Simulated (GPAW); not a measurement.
# The band structure of RbH with and without spin–orbit coupling

RbH (space group Fm3̄m, No. 225), with a = 6.037 Å. Bands by LDA in GPAW; spin–orbit coupling was added to the finished states, not iterated to self-consistency. Each panel has its zero at its own valence-band top.

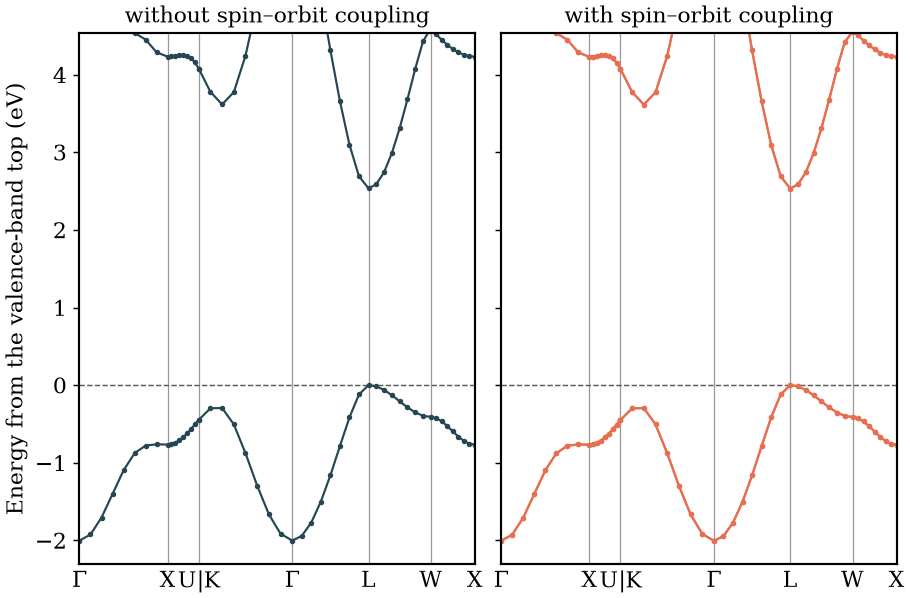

The gap on this path stays at 2.54 eV to within 0.01 eV.

Unless a measurement is named, the values are calculated.

Wall times in the study that this comes from, which may hold more runs than are used here (GPAW, LDA, RbH, 2 atoms, cutoff 600 eV), all on 4 MPI ranks of Arm Neoverse V2, shared host:

| run | k-mesh | wall time |
| --- | --- | --- |
| SCF | 8×8×8 | 4.8 s |
| bands | – | 5.4 s |

Each time is that of one step. Some steps read the files of earlier runs, which need not all be listed here.
